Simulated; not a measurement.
Single-point calculation, with input and output: MnSb

MnSb (4 atoms in the cell), computed with DFT PBE, scalar-relativistic, plane waves, PAW, spin-polarised.

The structure derives from a Materials Project entry. It belongs to a series of runs on one base structure; here: antiferromagnetic, doubled cell, propagation vector (0, 0, 1/2). Figures and captions count atoms from 1; the log counts them from 0 in places.

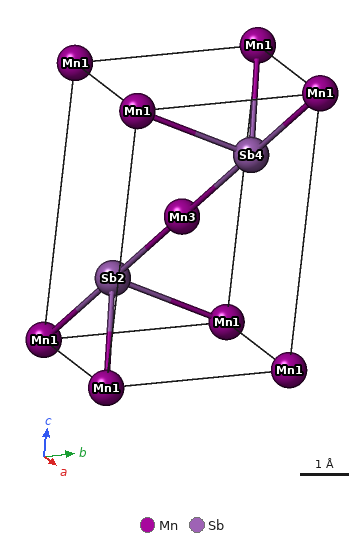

Fig. 1: The structure (ball-and-stick view of the reduced cell, seen slightly off an axis; atoms are numbered from 1 in the order of the input).

Input:
```yaml
crystal:
  lattice:
    - [0.0, 2.795016, 2.795016]
    - [2.795016, 0.0, 2.795016]
    - [5.590032, 5.590032, 0.0]
  atoms:
    - { symbol: Mn, position: [0.0, 0.0, 0.0], spin: 4.0 }
    - { symbol: Sb, position: [0.5, 0.5, 0.25] }
    - { symbol: Mn, position: [0.0, 0.0, 0.5], spin: -4.0 }
    - { symbol: Sb, position: [0.5, 0.5, 0.75] }
basis:
  ecutwfc: 420
kpoints:
  mp_grid: { grid: [14, 14, 7] }
hamiltonian:
  xc: pbe
scf:
  occupations: { method: gaussian, width: 0.1 }
  lower_state_search: "off"
output:
  forces: true
  stress: true
  eigenvalues: true
  populations: true
magnetization:
  spin_polarized: true
```

Run as:
```bash
dft run input.yaml --threads 1 --pin off --max-ram 2560MiB --backend cpu --events-out ev --progress --plain --runs-dir out
```

The program's output:
```
Engine: dft, aarch64-unknown-linux-gnu
Pseudopotentials: kind: paw
Pseudopotential: Mn, paw, valence charge 15, recommended cutoff 420 eV (normal), Mn.paw
Pseudopotential: Sb, paw, valence charge 15, recommended cutoff 420 eV (normal), Sb.paw
Functional definition: PBE
  parameter kappa = 0.804
  parameter beta = 0.06672455060314922
  exchange = pbe_x(kappa = kappa, mu = beta*pi^2/3)
  correlation = pbe_c(beta = beta)
Crystal: 4 atoms, lattice volume = 87.340 Å³
Basis set: ecut = 420 eV, 1731 PW (Γ), exchange–correlation on 54×54×108 points (8 copies of the dense FFT grid, shifted against one another)
Bands: 41, of which v1, the nominal top of the filled ones, is band 30 counted from 1 (29 counted from 0)
Symmetry: 12 space group operations
Space group: R-3m (ITA 166), of the structure as read, at distance tolerance 4.4e-5 Å
Magnetic group: BNS 166.102 (UNI 1332), of the structure as read, at distance tolerance 4.4e-5 Å
k-points: 144 of 1372
Non-local potential: Mn, projectors of the file, l = 0: 3, l = 1: 2, l = 2: 3, l = 3: 1
Non-local potential: Sb, projectors of the file, l = 0: 2, l = 1: 2, l = 2: 2, l = 3: 2
PAW form: soft (Blöchl's): semilocal exchange-correlation on the pseudo side does not see the compensation charge
PAW one-centre angular grid: Mn, 590 points (default); XC on 64 Gauss nodes
PAW one-centre angular grid: Sb, 590 points (default); XC on 64 Gauss nodes
Initial density: superposition of atomic densities (chi_scale 0.1, normalization cell)
Starting moments: Σ|m| = 8 μB on 2 of 4 sites
Starting magnetic order: antiferromagnet; a translation exchanges its spin sublattices: spin-degenerate at every k-point
Initial wavefunctions: pseudopotential atomic-orbital guess
Functional: x = pbe(κ = 0.804, μ = 0.2195149727645171), c = pbe(β = 0.06672455060314922)
SCF iter   1: F=—  HF=-20765.776165 eV  |F-HF|=—  |Δ(HF+E_count)|=         —  Δρ=3.53e-2 (↑3.53e-2 ↓3.53e-2)  dr2=4.04e0  dr2_m=1.28e-1  M=0.000 μB ∫|m|=7.357 μB  β_m=0.30  ethr=3.10e-3  ⟨swp⟩=6.6  Hψ=23790  notcnv=0  defer=25
preconditioner: auto → Kerker (q_TF=auto, 2.563 Å⁻¹)  [metal: Δε(μ)=0.006 eV  Ē_g=7.196 eV  σ=0.100 eV  W_gap=0.04  n_scr=28 (ndim 8)  ℏωp=19.5 eV  f_vac=0.000  D(μ)=4.57/eV (n_scr^D=36)]
spin=Collinear: Kerker preconditioning applied to the charge; magnetization (m = ρ↑ − ρ↓) channel mixes plain (no charge-response kernel on spin).
SCF iter   2: F=—  HF=-20765.396657 eV  |F-HF|=—  |Δ(HF+E_count)|=   3.80e-1  Δρ=1.04e-2 (↑1.04e-2 ↓1.04e-2)  dr2=9.05e-2  dr2_m=4.98e-2  M=0.000 μB ∫|m|=7.740 μB  β_m=0.30  ethr=3.10e-3  ⟨swp⟩=2.8  Hψ=9429  notcnv=0  defer=560
Mixer restart at iter 2: flushing history
spin-set hold released at iteration 2 (the charge has settled, or the pull on large starting moments outlasts its swing): the magnetisation degrees of freedom join the quasi-Newton model from the next iteration; the mixer history was flushed
SCF iter   3: F=—  HF=-20765.422938 eV  |F-HF|=—  |Δ(HF+E_count)|=   2.63e-2  Δρ=8.01e-3 (↑8.01e-3 ↓8.01e-3)  dr2=7.41e-2  dr2_m=3.03e-2  M=0.000 μB ∫|m|=7.714 μB  β_m=0.61  ethr=1.51e-4  ⟨swp⟩=2.1  Hψ=7703  notcnv=0  defer=569
SCF iter   4: F=—  HF=-20765.481924 eV  |F-HF|=—  |Δ(HF+E_count)|=   5.90e-2  Δρ=6.00e-3 (↑6.00e-3 ↓6.00e-3)  dr2=7.15e-2  dr2_m=5.76e-3  M=0.000 μB ∫|m|=7.722 μB  β_m=0.56  ethr=1.24e-4  ⟨swp⟩=2.0  Hψ=7927  notcnv=0  defer=569
SCF iter   5: F=—  HF=-20765.484654 eV  |F-HF|=—  |Δ(HF+E_count)|=   2.73e-3  Δρ=1.42e-3 (↑1.42e-3 ↓1.42e-3)  dr2=5.43e-3  dr2_m=3.67e-4  M=0.000 μB ∫|m|=7.684 μB  β_m=0.78  ethr=1.19e-4  ⟨swp⟩=2.0  Hψ=7952  notcnv=0  defer=581
SCF iter   6: F=—  HF=-20765.485180 eV  |F-HF|=—  |Δ(HF+E_count)|=   5.26e-4  Δρ=3.67e-4 (↑3.67e-4 ↓3.67e-4)  dr2=3.68e-4  dr2_m=4.50e-5  M=0.000 μB ∫|m|=7.662 μB  β_m=0.89  ethr=9.05e-6  ⟨swp⟩=1.5  Hψ=6603  notcnv=0  defer=588
SCF iter   7: F=—  HF=-20765.485256 eV  |F-HF|=—  |Δ(HF+E_count)|=   7.57e-5  Δρ=2.23e-4 (↑2.23e-4 ↓2.23e-4)  dr2=1.80e-4  dr2_m=3.09e-6  M=0.000 μB ∫|m|=7.656 μB  β_m=0.95  ethr=6.13e-7  ⟨swp⟩=2.2  Hψ=7270  notcnv=0  defer=588
SCF iter   8: F=—  HF=-20765.485245 eV  |F-HF|=—  |Δ(HF+E_count)|=   1.04e-5  Δρ=8.75e-5 (↑8.75e-5 ↓8.75e-5)  dr2=2.07e-5  dr2_m=5.01e-7  M=0.000 μB ∫|m|=7.657 μB  β_m=0.97  ethr=2.99e-7  ⟨swp⟩=2.0  Hψ=6537  notcnv=0  defer=588
SCF iter   9: F=—  HF=-20765.485249 eV  |F-HF|=—  |Δ(HF+E_count)|=   4.04e-6  Δρ=1.10e-5 (↑1.10e-5 ↓1.10e-5)  dr2=2.35e-7  dr2_m=4.64e-8  M=0.000 μB ∫|m|=7.656 μB  β_m=0.99  ethr=3.44e-8  ⟨swp⟩=2.0  Hψ=6457  notcnv=0  defer=588
iter 10 met the thresholds in force, and the SCF goes on: an eigenvalue changes by 0.64 meV, over its tolerance of 0.50 meV (output.eigenvalues, Limitations)
SCF iter  10: F=-20765.485249 eV  HF=-20765.485249 eV  |F-HF|=9.14e-9  |Δ(HF+E_count)|=   1.66e-7  Δρ=3.62e-6 (↑3.62e-6 ↓3.62e-6)  dr2=3.05e-8  dr2_m=4.81e-9  M=0.000 μB ∫|m|=7.657 μB  β_m=0.99  ethr=1.67e-10  ⟨swp⟩=10.2  Hψ=29952  notcnv=0
SCF iter  11: F=-20765.485249 eV  HF=-20765.485249 eV  |F-HF|=0.00e0  |Δ(HF+E_count)|=   1.30e-8  Δρ=5.62e-7 (↑5.62e-7 ↓5.62e-7)  dr2=4.71e-10  dr2_m=1.29e-10  M=0.000 μB ∫|m|=7.657 μB  ethr=5.08e-11  ⟨swp⟩=1.8  Hψ=14248  notcnv=0
SCF 1 converged in 11 iterations: F = -20765.485249 eV  dr2 = 4.71e-10
  greatest PAW one-centre occupation: 1.002 electrons in one spin orbital (limit 2), on the Mn atom at site 2 (counted from 0), in its partial waves of l = 1
```

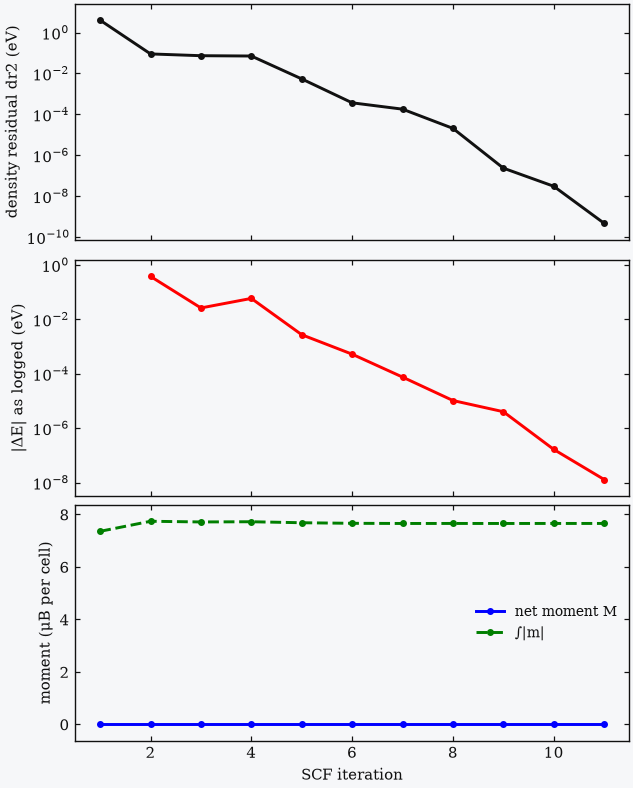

Fig. 2: Convergence of the self-consistent field: density residual dr2, size of the energy change and magnetic moment against the SCF iteration. The residual falls at every step. The net moment stays at 0.0 μB per cell.

```
SCF converged after 11 iterations
an eigenvalue changed by more than its tolerance at an iteration that met the thresholds in force, so the SCF went on 1 time: the last check found none over its tolerance
Magnetization: 0.0000 μB (30.0000 up, 30.0000 down)
Absolute magnetization: 7.6618 μB (∫|ρ↑−ρ↓|, with the PAW one-centre terms)
Spin contamination: 3.7995 ħ² per cell (⟨S²⟩ above its minimum at these occupations)
Per-site moments (μB) at R_I (Å): [(3.5705798792280334, 1.1529440999999998), (-8.233431967412702e-16, 1.1529441), (-3.5705798792280343, 1.1529441), (8.657041266648933e-16, 1.1529440999999998)]
Free energy (F): -20765.485249 eV
Harris-Foulkes:  -20765.485249 eV  (|F-HF|=0.00e0)
Internal energy: -20765.460704 eV  (E = F + TS)
E sigma→0 (E₀):  -20765.472977 eV
Entropy (-TS):   -0.024546 eV (-6.136 meV/atom)
Fermi energy:    11.834783 eV
--- Per-component energies (eV) ---
  E_band       = -845.886647
  E_kinetic    = 1018.895505
  E_local      = -7331.433010  (includes V_loc(G=0)·N_el)
  E_nonlocal   = 1225.793250
  E_hartree    = 3163.749884
  E_xc         = -500.172890
  E_vxc        = -478.201950  (∫ρ·V_xc dr)
  E_paw        = -11764.429459  (= ΣΔE_a)
  E_vpaw       = -1608.438494  (= ΣTr[D̂ρ^β])
  E_aug_tail   = -0.000022  (compensation charges beyond the density's cutoff)
  E_ewald      = -6577.863962
  E_smearing   = -0.024546  (= −TS)
  E_closure    = -0.000000  (closes the sum)
  Σ components = -20765.485249   (vs F -20765.485249, Δ=0.00e0)
--- Forces (eV/Å), atoms counted from 1 ---
  atom   1  Mn     0.00000000     0.00000000    -0.00000000
  atom   2  Sb    -0.00000000    -0.00000000     0.00000000
  atom   3  Mn     0.00000000     0.00000000     0.00000000
  atom   4  Sb     0.00000000     0.00000000    -0.00000000
  max |Σ_I F_I| component: 4.39e-28 eV/Å
--- Stress (GPa, compression-positive) ---
       -0.743561      -0.787491       0.787491
       -0.787491      -0.743561       0.787491
        0.787491       0.787491      -0.743561
  P = ⅓ Tr σ = -0.7436 GPa (-7.436 kbar)
--- Band table (eV; the first three rows and the last of 288) ---
  k-point 0 ↑: bands = ["-69.3159", "-65.4982", "-38.0867", "-38.0702", "-38.0702", "-34.3331", "-34.3331", "-34.3263", "-16.8576", "-16.8576", "-16.8521", "-16.8521", "-16.8403", "-16.8364", "-16.8295", "-16.8295", "-16.8210", "-16.8210", "0.4535", "2.5866", "6.1542", "8.7032", "8.7032", "9.2706", "9.2706", "9.4069", "11.1347", "11.1347", "12.5981", "12.5981", "12.6899", "13.2261", "13.2318", "13.2318", "15.4824", "15.4824", "16.0356", "17.1255", "17.1255", "17.2294", "20.0392"]
  k-point 1 ↑: bands = ["-69.3159", "-65.4982", "-38.0867", "-38.0702", "-38.0702", "-34.3331", "-34.3331", "-34.3263", "-16.8573", "-16.8573", "-16.8523", "-16.8523", "-16.8402", "-16.8366", "-16.8291", "-16.8291", "-16.8214", "-16.8214", "0.5201", "2.3887", "6.4606", "8.7204", "8.7204", "9.2738", "9.2738", "9.3974", "11.0537", "11.0537", "12.3214", "12.5833", "12.5833", "13.1042", "13.3569", "13.3569", "15.3498", "15.3498", "16.1410", "17.3414", "17.3414", "17.6011", "19.5195"]
  k-point 2 ↑: bands = ["-69.3159", "-65.4982", "-38.0867", "-38.0702", "-38.0702", "-34.3331", "-34.3331", "-34.3263", "-16.8563", "-16.8563", "-16.8529", "-16.8529", "-16.8396", "-16.8372", "-16.8281", "-16.8281", "-16.8228", "-16.8228", "0.7171", "1.9464", "7.2064", "8.7611", "8.7611", "9.2819", "9.2819", "9.3567", "10.8857", "10.8857", "11.3765", "12.5585", "12.5585", "13.0188", "13.6396", "13.6396", "15.0737", "15.0737", "16.4511", "17.8662", "17.8662", "17.9037", "19.5242"]
  k-point 143 ↓: bands = ["-69.3158", "-65.4981", "-38.0865", "-38.0720", "-38.0717", "-34.3355", "-34.3351", "-34.3260", "-16.8592", "-16.8591", "-16.8514", "-16.8513", "-16.8315", "-16.8312", "-16.8223", "-16.8218", "-16.8180", "-16.8170", "2.9068", "2.9385", "7.2986", "7.3903", "7.9734", "8.3724", "8.8853", "9.1176", "9.4858", "9.7731", "10.0931", "11.0566", "11.8506", "12.5847", "12.8510", "13.1662", "13.2490", "13.7739", "16.3944", "17.5043", "18.4446", "19.6944", "20.3843"]
--- Löwdin populations: 4 sites ---
  site symbol       q [e]    m [muB]
     0     Mn     14.3004     3.7342
     1     Sb     15.5611    -0.0000
     2     Mn     14.3004    -3.7342
     3     Sb     15.5611    -0.0000
  spilling = 0.004618 (of n_electrons = 60.000000)
```

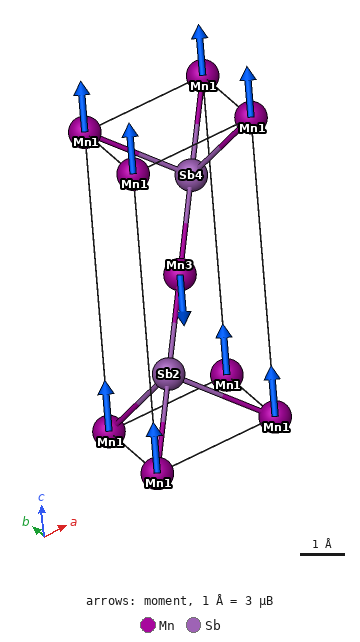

Fig. 3: Magnetic moments of the sites as blue arrows (ball-and-stick view of the reduced cell, seen slightly off an axis; atoms are numbered from 1 in the order of the input); small moments hardly show. The run is collinear, so the axis drawn is arbitrary. Site moments: Mn3 (−3.57 μB); Mn1 (3.57 μB). They are counted near the atoms and needn't add up to the moment of the cell.

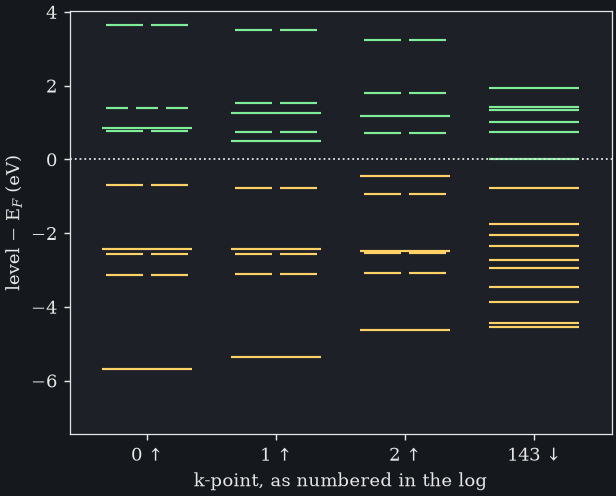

Fig. 4: Kohn–Sham levels near the Fermi level (dotted) at the few k-points that the log prints; levels within 0.02 eV of each other stand side by side. The system is metallic on the full mesh.

Key numbers:

| quantity | value |
| --- | --- |
| outcome | converged |
| space group (tolerance 0.01 Å) | Fm-3m (225) |
| electrons treated | 60 |
| free energy | −20765.4852 eV |
| Fermi energy | 11.835 eV |
| gap on the k-point mesh | none (metallic) |
| net moment of the cell | 0.00 μB |
| integrated absolute moment | 7.66 μB |
| pressure | −0.74 GPa |
| largest force (length of the vector) | under 0.001 eV/Å |
| hardware | 1 thread of Arm Neoverse V2, 24 GiB of memory available, shared host |
| wall time | 47 s |
| peak memory | 0.8 GiB |
